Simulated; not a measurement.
# Monolayer WS2 with one Cl in place of S in a 2 × 2 cell: simulated STM, part 2 of 3

The task: relax monolayer WS2 with one Cl in place of S in a 2 × 2 cell and compute the vacuum tail of its states by energy, as an STM tip samples it.

DFT PBE+D3(BJ), scalar-relativistic, plane waves, PAW. The steps go on from the part before.

## Step 4: Relaxing the atoms

input.yaml reads:

```yaml
crystal:
  lattice:
    - [6.3186847722, 0.0, 0.0]
    - [-3.1593423861, 5.4721415312, 0.0]
    - [0.0, 0.0, 23.1521405902]
  atoms:
    - { symbol: S, position: [0.3333333333, 0.1666666667, 0.4319255043] }
    - { symbol: S, position: [0.3333333333, 0.6666666667, 0.4319255043] }
    - { symbol: S, position: [0.8333333333, 0.1666666667, 0.4319255043] }
    - { symbol: S, position: [0.8333333333, 0.6666666667, 0.4319255043] }
    - { symbol: W, position: [0.1666666667, 0.3333333333, 0.4999999996] }
    - { symbol: W, position: [0.1666666667, 0.8333333333, 0.4999999996] }
    - { symbol: W, position: [0.6666666667, 0.3333333333, 0.4999999996] }
    - { symbol: W, position: [0.6666666667, 0.8333333333, 0.4999999996] }
    - { symbol: Cl, position: [0.3333333333, 0.1666666667, 0.5680744957], spin: 1.0 }
    - { symbol: S, position: [0.3333333333, 0.6666666667, 0.5680744957] }
    - { symbol: S, position: [0.8333333333, 0.1666666667, 0.5680744957] }
    - { symbol: S, position: [0.8333333333, 0.6666666667, 0.5680744957] }
basis:
  ecutwfc: 420.0
  fft_grid_basis: typed
kpoints:
  mp_grid: { grid: [6, 6, 1] }
hamiltonian:
  xc: pbe
  dispersion: d3bj
  pseudopotentials: { kind: paw }
scf:
  occupations: { method: gaussian, width: 0.05 }
output:
  forces: true
  eigenvalues: true
  populations: true
efield:
  axis: 3
  dipole_correction: true
  ramp_width: 0.04
magnetization:
  spin_polarized: true
relax:
  adjacent_minimum: "off"
  f_tol: 0.04
  max_steps: 40
```

Run with:

```sh
$ dft run input.yaml --threads 4 --pin off --max-ram 8847MiB --backend cpu --events-out ev --progress --plain --runs-dir out
```

Log:

```text
Warning: RAYON_NUM_THREADS=4 ignored (pool sized by the plan → 4); use --threads N
Engine: dft, aarch64-unknown-linux-gnu
Pseudopotentials: kind: paw
Pseudopotential: S, paw, valence charge 6, recommended cutoff 420 eV (normal), S.paw
Pseudopotential: W, paw, valence charge 14, recommended cutoff 420 eV (normal), W.paw
Pseudopotential: Cl, paw, valence charge 7, recommended cutoff 420 eV (normal), Cl.paw
Functional definition: PBE
  parameter kappa = 0.804
  parameter beta = 0.06672455060314922
  exchange = pbe_x(kappa = kappa, mu = beta*pi^2/3)
  correlation = pbe_c(beta = beta)
Crystal: 12 atoms, lattice volume = 800.525 Å³
Basis set: ecut = 420 eV, 15641 PW (Γ), exchange–correlation on 90×90×320 points (8 copies of the dense FFT grid, shifted against one another)
Bands: 65, of which v1, the nominal top of the filled ones, is band 53 counted from 1 (52 counted from 0)
Symmetry: 6 space group operations
k-points: 7 of 36 (time reversal used)
Non-local potential: S, projectors of the file, l = 0: 2, l = 1: 2, l = 2: 2
Non-local potential: W, projectors of the file, l = 0: 3, l = 1: 2, l = 2: 2, l = 3: 1
Non-local potential: Cl, projectors of the file, l = 0: 2, l = 1: 2, l = 2: 2
PAW form: soft (Blöchl's): semilocal exchange-correlation on the pseudo side does not see the compensation charge
PAW one-centre angular grid: S, 110 points (default); XC on 64 Gauss nodes
PAW one-centre angular grid: W, 590 points (default); XC on 64 Gauss nodes
PAW one-centre angular grid: Cl, 110 points (default); XC on 64 Gauss nodes
Initial density: superposition of atomic densities (neutral atoms: chi_scale 0, normalization atom)
Starting moments: Σ|m| = 1 μB on 1 of 12 sites
Initial wavefunctions: pseudopotential atomic-orbital guess
Functional: x = pbe(κ = 0.804, μ = 0.2195149727645171), c = pbe(β = 0.06672455060314922)
SCF iter   1: F=—  HF=-48946.235482 eV  |F-HF|=—  |Δ(HF+E_count)|=         —  Δρ=1.34e-2 (↑1.34e-2 ↓1.23e-2)  dr2=6.61e0  dr2_m=1.58e-1  M=0.295 μB ∫|m|=0.333 μB  β_m=0.43  ethr=3.10e-3  p=-0.000 e·Å  D=-2.21e-8 V/Å  ΔV_dip=0.00 eV  dr2_dipole=1.13e-1  V_vac-E_F(+/−)=4.61/4.61 eV  ⟨swp⟩=9.2  Hψ=4330  notcnv=0
Mixer restart at iter 1: flushing history
efield: sawtooth ramp at fractional position 0.9800 (placed from the atoms, in the widest stretch of the axis that holds none; the zero of the levels goes with the place), width 0.0400; the density the first Hamiltonian is built on has a dipole p = -0.000 e·Å; the dipole correction subtracts the counter field D = -2.21e-8 V/Å, which shifts the + side's vacuum level by +0.00 eV against the − side's; the planar-averaged density in the ramp window peaks in size at 1.6e-6 e/Å³
preconditioner: auto → Resta (q_TF=auto, 1.945 Å⁻¹)  ε∞=2.6  [insulator: Δε(μ)=0.068 eV  Ē_g=8.833 eV  σ=0.050 eV  W_gap=0.55  n_scr=80 (ndim 8)  ℏωp=11.2 eV  f_vac=0.698  D(μ)=7.55/eV (n_scr^D=38)  ε∞_Penn≈2.6  vacuum switching on, ρ_ref=5.7e-3 e/Å³]
spin=Collinear: Resta preconditioning applied to the charge; magnetization (m = ρ↑ − ρ↓) channel mixes plain (no charge-response kernel on spin).
SCF iter   2: F=—  HF=-48944.979285 eV  |F-HF|=—  |Δ(HF+E_count)|=    1.26e0  Δρ=7.81e-3 (↑7.81e-3 ↓7.71e-3)  dr2=2.09e0  dr2_m=6.43e-2  M=0.325 μB ∫|m|=0.341 μB  β_m=0.43  ethr=3.10e-3  p=0.116 e·Å  D=2.62e-2 V/Å  ΔV_dip=-0.61 eV  dr2_dipole=1.75e-2  V_vac-E_F(+/−)=4.15/4.76 eV  ⟨swp⟩=3.0  Hψ=1532  notcnv=0  defer=60
preconditioner: auto → LDOS  [metal: Δε(μ)=0.075 eV  Ē_g=8.661 eV  σ=0.050 eV  W_gap=0.49  n_scr=80 (ndim 8)  ℏωp=11.2 eV  f_vac=0.698  D(μ)=9.09/eV (n_scr^D=52)]
spin=Collinear: LDOS preconditioning applied to the charge; magnetization (m = ρ↑ − ρ↓) channel mixes plain (no charge-response kernel on spin).
density mixer auto → msr1: a metal under ldos (density of states about μ 1.04 of a free-electron gas's, 80 screened modes)
SCF iter   3: F=—  HF=-48944.847949 eV  |F-HF|=—  |Δ(HF+E_count)|=   1.31e-1  Δρ=3.62e-3 (↑3.62e-3 ↓3.48e-3)  dr2=5.81e-1  dr2_m=1.67e-2  M=0.223 μB ∫|m|=0.238 μB  β_m=0.61  ethr=1.99e-3  p=0.129 e·Å  D=2.93e-2 V/Å  ΔV_dip=-0.68 eV  dr2_dipole=3.89e-2  V_vac-E_F(+/−)=3.85/4.53 eV  ⟨swp⟩=2.0  Hψ=1383  notcnv=0  defer=60
SCF iter   4: F=—  HF=-48944.911677 eV  |F-HF|=—  |Δ(HF+E_count)|=   6.37e-2  Δρ=1.30e-3 (↑1.30e-3 ↓1.01e-3)  dr2=9.01e-2  dr2_m=2.69e-3  M=0.100 μB ∫|m|=0.116 μB  β_m=0.67  ethr=5.53e-4  p=0.072 e·Å  D=1.63e-2 V/Å  ΔV_dip=-0.38 eV  dr2_dipole=8.89e-4  V_vac-E_F(+/−)=3.76/4.14 eV  ⟨swp⟩=2.1  Hψ=1200  notcnv=0  defer=60
SCF iter   5: F=—  HF=-48944.905112 eV  |F-HF|=—  |Δ(HF+E_count)|=         —  Δρ=4.07e-4 (↑3.59e-4 ↓4.07e-4)  dr2=8.23e-3  dr2_m=1.69e-4  M=0.044 μB ∫|m|=0.052 μB  β_m=0.67  ethr=8.58e-5  p=0.054 e·Å  D=1.22e-2 V/Å  ΔV_dip=-0.28 eV  dr2_dipole=1.40e-4  V_vac-E_F(+/−)=3.66/3.94 eV  ⟨swp⟩=2.1  Hψ=1537  notcnv=0  defer=60
SCF iter   6: F=—  HF=-48944.904508 eV  |F-HF|=—  |Δ(HF+E_count)|=   6.05e-4  Δρ=2.41e-4 (↑1.51e-4 ↓2.41e-4)  dr2=2.61e-3  dr2_m=4.49e-5  M=0.029 μB ∫|m|=0.035 μB  β_m=0.84  ethr=7.83e-6  p=0.052 e·Å  D=1.18e-2 V/Å  ΔV_dip=-0.27 eV  dr2_dipole=4.69e-5  V_vac-E_F(+/−)=3.64/3.91 eV  ⟨swp⟩=2.3  Hψ=1396  notcnv=0  defer=60
SCF iter   7: F=—  HF=-48944.904509 eV  |F-HF|=—  |Δ(HF+E_count)|=   1.62e-6  Δρ=7.93e-5 (↑7.27e-5 ↓7.93e-5)  dr2=4.06e-4  dr2_m=4.42e-6  M=0.011 μB ∫|m|=0.012 μB  β_m=0.70  ethr=2.49e-6  p=0.052 e·Å  D=1.18e-2 V/Å  ΔV_dip=-0.27 eV  dr2_dipole=2.11e-5  V_vac-E_F(+/−)=3.60/3.88 eV  ⟨swp⟩=2.0  Hψ=1396  notcnv=0  defer=60
SCF iter   8: F=—  HF=-48944.904442 eV  |F-HF|=—  |Δ(HF+E_count)|=   6.75e-5  Δρ=3.18e-5 (↑2.61e-5 ↓3.18e-5)  dr2=3.65e-5  dr2_m=2.33e-6  M=0.007 μB ∫|m|=0.009 μB  β_m=0.76  ethr=3.86e-7  p=0.053 e·Å  D=1.20e-2 V/Å  ΔV_dip=-0.28 eV  dr2_dipole=5.97e-6  V_vac-E_F(+/−)=3.60/3.88 eV  ⟨swp⟩=2.7  Hψ=1712  notcnv=0  defer=60
SCF iter   9: F=—  HF=-48944.904456 eV  |F-HF|=—  |Δ(HF+E_count)|=   1.46e-5  Δρ=1.38e-5 (↑1.18e-5 ↓1.38e-5)  dr2=5.34e-6  dr2_m=7.27e-7  M=0.004 μB ∫|m|=0.005 μB  β_m=0.73  ethr=3.47e-8  p=0.054 e·Å  D=1.23e-2 V/Å  ΔV_dip=-0.28 eV  dr2_dipole=4.17e-7  V_vac-E_F(+/−)=3.60/3.88 eV  ⟨swp⟩=2.4  Hψ=1574  notcnv=0  defer=60
SCF iter  10: F=—  HF=-48944.904457 eV  |F-HF|=—  |Δ(HF+E_count)|=   1.00e-6  Δρ=6.50e-6 (↑6.34e-6 ↓6.50e-6)  dr2=3.11e-7  dr2_m=2.39e-7  M=0.002 μB ∫|m|=0.003 μB  β_m=0.86  ethr=5.09e-9  p=0.055 e·Å  D=1.24e-2 V/Å  ΔV_dip=-0.29 eV  dr2_dipole=2.46e-8  V_vac-E_F(+/−)=3.59/3.88 eV  ⟨swp⟩=2.1  Hψ=1398  notcnv=0  defer=60
SCF iter  11: F=—  HF=-48944.904458 eV  |F-HF|=—  |Δ(HF+E_count)|=   7.86e-7  Δρ=3.42e-6 (↑3.42e-6 ↓3.01e-6)  dr2=2.15e-7  dr2_m=5.17e-8  M=0.001 μB ∫|m|=0.001 μB  β_m=0.81  ethr=2.96e-10  p=0.055 e·Å  D=1.24e-2 V/Å  ΔV_dip=-0.29 eV  dr2_dipole=1.88e-9  V_vac-E_F(+/−)=3.59/3.88 eV  ⟨swp⟩=13.3  Hψ=4310  notcnv=0
SCF iter  12: F=-48944.904458 eV  HF=-48944.904458 eV  |F-HF|=2.62e-8  |Δ(HF+E_count)|=   8.98e-8  Δρ=1.98e-6 (↑1.98e-6 ↓1.65e-6)  dr2=3.00e-8  dr2_m=2.11e-8  M=0.001 μB ∫|m|=0.001 μB  ethr=2.05e-10  p=0.055 e·Å  D=1.24e-2 V/Å  ΔV_dip=-0.29 eV  dr2_dipole=2.34e-9  V_vac-E_F(+/−)=3.59/3.88 eV  ⟨swp⟩=2.0  Hψ=1667  notcnv=0
WARN: the starting moments were not kept: the SCF closed with an absolute magnetisation of 8.4e-4 μB, where they sum to 1 μB in size (1 site). That is at most 0.1 of that sum. Measured as dr2_m measures the in/out step, that magnetisation stands 4.1e-8 eV from none, at or under the dr2_threshold of 4.0e-5 eV: it is no larger than a step whose dr2_m would equal this threshold. The system may hold no moment; this SCF shows only that its start led to no more than that. To try another start: raise the starting moments (crystal.atoms[].spin, magnetization.per_species, magnetization.initial_magnetization, or on a non-collinear deck that types none of these the spinor_matrix: blocks that start its atoms; where the total moment is fixed, keep their sum and leave initial_magnetization as it is; typed ones take the place of any that the run laid by itself, positive ones on a crystal's lanthanoids without a Hubbard term where scf.initial_density.shell_occupations: [] is typed) or, if the notice of its spin-set hold's release reads "site moments contracting" or "site moments show no strong build", lengthen the hold (scf.mixing.spin_hold: { on: { confirm: 4 } }). Each may lead to a state that holds a moment. A second SCF, from the converged charge density, with the starting moments and any scf.initial_density.shell_occupations laid on it anew, would have followed, and was not run: the deck does not ask for one (magnetization.retry_lost_moments is false, the default). To let it run, set magnetization.retry_lost_moments: true and run the deck again, where that key's refused combinations let it; where memory then withholds it, that run's warning says so.
SCF 1 converged in 12 iterations: F = -48944.904458 eV  dr2 = 3.00e-8
relax step   1: F+E_penalty+E_count = -48944.90445821 eV  Δ(F+E_penalty+E_count) = +0.000e0 eV  max|allowed force component| = 1.804e0 eV/Å  Δτ_max = 0.0000 Å  (12 SCF iters, dr2 threshold 4.00e-5 eV, accepted)
[... from here on, the SCF cycles and remarks between the steps are left out ...]
relax step   2: F+E_penalty+E_count = -48945.07246084 eV  Δ(F+E_penalty+E_count) = -1.680e-1 eV  max|allowed force component| = 4.248e-1 eV/Å  Δτ_max = 0.1115 Å  (9 SCF iters, dr2 threshold 1.00e-4 eV, accepted)
relax step   3: F+E_penalty+E_count = -48945.09311768 eV  Δ(F+E_penalty+E_count) = -2.066e-2 eV  max|allowed force component| = 1.019e-1 eV/Å  Δτ_max = 0.0484 Å  (8 SCF iters, dr2 threshold 1.13e-5 eV, accepted)
relax step   4: F+E_penalty+E_count = -48945.09607709 eV  Δ(F+E_penalty+E_count) = -2.959e-3 eV  max|allowed force component| = 8.008e-2 eV/Å  Δτ_max = 0.0155 Å  (12 SCF iters, accepted)
relax step   5: F+E_penalty+E_count = -48945.10212153 eV  Δ(F+E_penalty+E_count) = -6.044e-3 eV  max|allowed force component| = 1.794e-1 eV/Å  Δτ_max = 0.0247 Å  (11 SCF iters, accepted)
relax step   6: F+E_penalty+E_count = -48945.13077027 eV  Δ(F+E_penalty+E_count) = -2.865e-2 eV  max|allowed force component| = 3.421e-1 eV/Å  Δτ_max = 0.0467 Å  (9 SCF iters, dr2 threshold 1.99e-5 eV, accepted)
relax step   7: F+E_penalty+E_count = -48945.15948636 eV  Δ(F+E_penalty+E_count) = -2.872e-2 eV  max|allowed force component| = 5.260e-1 eV/Å  Δτ_max = 0.0549 Å  (9 SCF iters, dr2 threshold 1.00e-4 eV, accepted)
relax step   8: F+E_penalty+E_count = -48945.17833565 eV  Δ(F+E_penalty+E_count) = -1.885e-2 eV  max|allowed force component| = 7.099e-2 eV/Å  Δτ_max = 0.0449 Å  (8 SCF iters, dr2 threshold 1.00e-4 eV, accepted)
relax step   9: F+E_penalty+E_count = -48945.17940727 eV  Δ(F+E_penalty+E_count) = -1.072e-3 eV  max|allowed force component| = 3.305e-2 eV/Å  Δτ_max = 0.0106 Å  (10 SCF iters, accepted)
SCF converged after 10 iterations
Stability not checked: this state was not tested for a lower state beside it, because the mixer in use, unlike msr1, does not test its closes by its own steps (another_mixer; see scf.mixing.algorithm and scf.lower_state_search)
Magnetization: -0.0000 μB (52.5000 up, 52.5000 down)
Absolute magnetization: 0.0000 μB (∫|ρ↑−ρ↓|, with the PAW one-centre terms)
Spin contamination: 0.0000 ħ² per cell (⟨S²⟩ above its minimum at these occupations)
Per-site moments (μB) at R_I (Å): [(5.2118109259753356e-8, 0.993282503080419), (-5.559246428020972e-9, 0.9960627440165347), (-5.559246471021841e-9, 0.9960627440165343), (-5.5592464478489105e-9, 0.9960627440165347), (-1.186797021341811e-7, 0.9932825030804199), (-1.1867970210283691e-7, 0.993282503080419), (-1.1867970215641324e-7, 0.9932825030804201), (-1.0543354640431134e-7, 0.9941137592534462), (3.805058119916411e-7, 1.0488669002619149), (3.556191565609364e-8, 0.9941137592534465), (3.556191563977541e-8, 0.9941137592534465), (3.556191563139837e-8, 0.9941137592534462)]
Free energy (F): -48945.179407 eV
Harris-Foulkes:  -48945.179407 eV  (|F-HF|=4.37e-11)
Internal energy: -48945.177658 eV  (E = F + TS)
E sigma→0 (E₀):  -48945.178533 eV
Entropy (-TS):   -0.001749 eV (-0.146 meV/atom)
Fermi energy:    0.141231 eV
Dipole field:    D = 0.010808 V/Å  (p = 0.047815 e·Å, saw-weighted, corrected)
Work function:   Φ+ = 4.2068 eV   Φ− = 4.4571 eV
Levels:          The Fermi level and band energies are counted from a zero that moves with the ramp; work functions are not
--- Per-component energies (eV) ---
  E_band       = -2037.016565
  E_kinetic    = 2716.134132
  E_local      = -78869.200379  (includes V_loc(G=0)·N_el)
  E_nonlocal   = 230.148619
  E_hartree    = 38054.913399
  E_xc         = -1856.398626
  E_vxc        = -1691.745494  (∫ρ·V_xc dr)
  E_paw        = -39111.368407  (= ΣΔE_a)
  E_vpaw       = -532.167490  (= ΣTr[D̂ρ^β])
  E_aug_tail   = -0.000153  (compensation charges beyond the density's cutoff)
  E_efield     = 0.000258  (sawtooth field / dipole correction)
  E_vefield    = -0.012428  (∫n·V_field dr)
  E_ewald      = 29894.224205
  E_disp       = -3.630706  (pairwise vdW)
  E_smearing   = -0.001749  (= −TS)
  E_closure    = 0.000000  (closes the sum)
  Σ components = -48945.179407   (vs F -48945.179407, Δ=0.00e0)
--- Forces (eV/Å), atoms counted from 1 ---
  atom   1  S     -0.00000000     0.00000000     0.00537479
  atom   2  S     -0.00028732    -0.00016588     0.00911650
  atom   3  S      0.00000000     0.00033177     0.00911650
  atom   4  S      0.00028732    -0.00016588     0.00911650
  atom   5  W      0.02862095    -0.01652432    -0.00846162
  atom   6  W      0.00000000     0.03304863    -0.00846162
  atom   7  W     -0.02862095    -0.01652432    -0.00846162
  atom   8  W      0.00000000     0.00000000     0.00870200
  atom   9  Cl     0.00000000    -0.00000000     0.01820091
  atom  10  S      0.01225274     0.00707412    -0.01141932
  atom  11  S      0.00000000    -0.01414825    -0.01141932
  atom  12  S     -0.01225274     0.00707412    -0.01141932
  max |Σ_I F_I| component: 1.56e-5 eV/Å
--- Band table (eV; the first three rows and the last of 14) ---
  k-point 0 ↑: bands = ["-75.1545", "-75.1355", "-75.1229", "-75.1229", "-39.6284", "-39.6284", "-39.5834", "-39.4499", "-39.4283", "-39.4283", "-39.3685", "-39.3407", "-39.3302", "-39.3302", "-39.1925", "-39.1925", "-17.8240", "-15.6400", "-14.2302", "-13.8577", "-13.8577", "-13.6167", "-13.5285", "-13.5285", "-7.9341", "-7.9034", "-7.9034", "-7.6724", "-6.7074", "-6.7074", "-6.6537", "-5.9507", "-5.7181", "-5.7181", "-4.7929", "-4.7929", "-4.6906", "-4.5420", "-3.9835", "-3.9835", "-3.3601", "-3.3601", "-3.3442", "-3.0196", "-3.0196", "-2.6162", "-2.5133", "-2.5133", "-2.4534", "-2.0374", "-2.0374", "-1.4253", "1.0395", "1.0395", "1.7221", "1.7221", "1.8189", "1.8189", "1.9775", "1.9775", "2.0068", "2.0315", "2.3206", "2.4213", "2.4213"]
[... 3 lines left out ...]
--- Relaxed structure (9 steps of the walk, 9 accepted, 0 SCFs on fresh bases) ---
  F+E_penalty+E_count = -48945.17940727 eV   max|allowed force component| = 3.305e-2 eV/Å
  atoms:
    - { symbol: S, position: [0.3333333333333334, 0.1666666666666667, 0.4271501311983582] }
    - { symbol: S, position: [0.3260374005625442, 0.6630187002812722, 0.43225128210489544] }
    - { symbol: S, position: [0.8369812997187279, 0.17396259943745584, 0.43225128210489544] }
    - { symbol: S, position: [0.8369812997187279, 0.6630187002812722, 0.43225128210489544] }
    - { symbol: W, position: [0.17468776681489384, 0.3253122331851062, 0.4992138182025947] }
    - { symbol: W, position: [0.174687766814894, 0.8493755336297881, 0.4992138182025947] }
    - { symbol: W, position: [0.6506244663702125, 0.3253122331851062, 0.4992138182025947] }
    - { symbol: W, position: [0.6666666666666667, 0.8333333333333335, 0.49889403154413] }
    - { symbol: Cl, position: [0.3333333333333334, 0.1666666666666667, 0.5794492146158747] }
    - { symbol: S, position: [0.3325274691487786, 0.6662637345743895, 0.5667037733730558] }
    - { symbol: S, position: [0.8337362654256107, 0.16747253085122152, 0.5667037733730558] }
    - { symbol: S, position: [0.8337362654256109, 0.6662637345743895, 0.5667037733730558] }
--- Löwdin populations: 12 sites ---
  site symbol       q [e]    m [muB]
     0      S      6.1175     0.0000
     1      S      6.0870    -0.0000
     2      S      6.0870    -0.0000
     3      S      6.0870    -0.0000
     4      W     13.5213    -0.0000
     5      W     13.5213    -0.0000
     6      W     13.5213    -0.0000
     7      W     13.5420    -0.0000
     8     Cl      7.0835     0.0000
     9      S      6.1595     0.0000
    10      S      6.1595     0.0000
    11      S      6.1595     0.0000
  spilling = 0.009083 (of n_electrons = 105.000000)
```

Wall time 4.2 min (4 threads of Arm Neoverse V1, shared host); peak memory 1.8 GiB.

The steps of the relaxation:

```csv
step,energy from step 1 (eV/cell),largest force component (eV/Å)
1,0.0000,1.8042
2,-0.1680,0.4248
3,-0.1887,0.1019
4,-0.1916,0.0801
5,-0.1977,0.1794
6,-0.2263,0.3421
7,-0.2550,0.5260
8,-0.2739,0.0710
9,-0.2749,0.0330
```

Step 1 is the start.

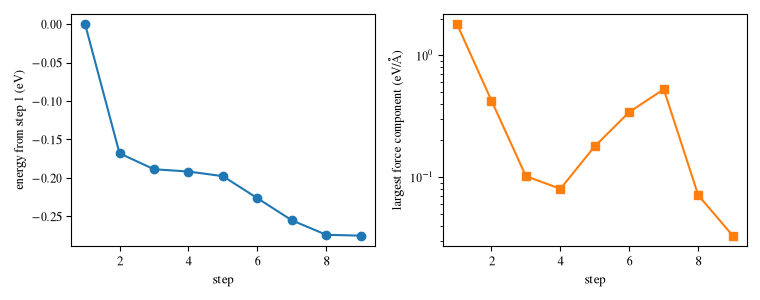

Energy and largest force along the relaxation.

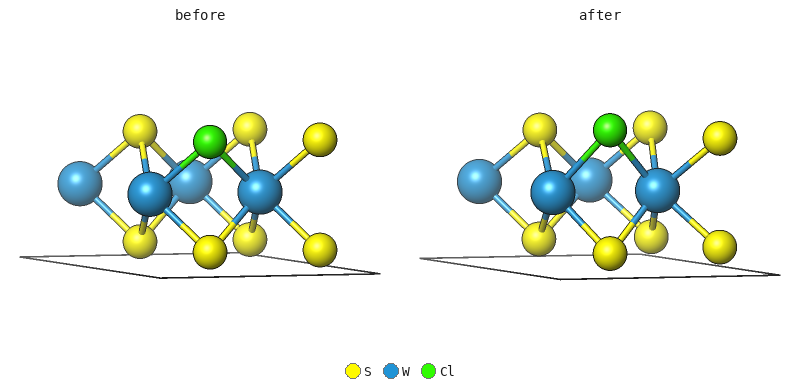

The structure before (left) and after (right) the relaxation, drawn at the same scale.

This gives work function 4.21 eV (top face), 4.46 eV (bottom face); dipole along +c 0.048 e·Å per cell.

[end of part 2 of 3]
